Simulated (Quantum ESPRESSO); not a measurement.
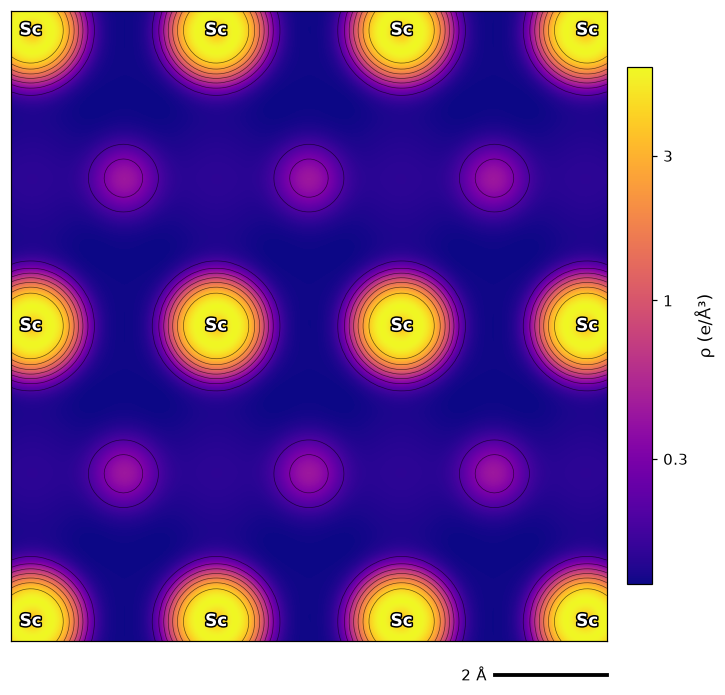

*Sc. Valence pseudo-density on the (100) plane of the conventional cell.*

Space group P6₃/mmc.

Theory: Quantum ESPRESSO, Quantum ESPRESSO Kohn-Sham DFT of a periodic cell, PBE0, SG15 PBE 1.2.

Q: Interpret the plot.

A: The plane passes through Sc nuclei. Sc–Sc (3.31 Å): the density is about 0.12 e/Å³ at the midpoint. Between the atoms the lowest density in this plane is 0.12 e/Å³.

Timing: the PBE0 single point behind this (2 atoms in its input) took 7.6 min on 2 MPI ranks of Arm Neoverse V1. The host was shared with other jobs. Quantum ESPRESSO was version 7.5.
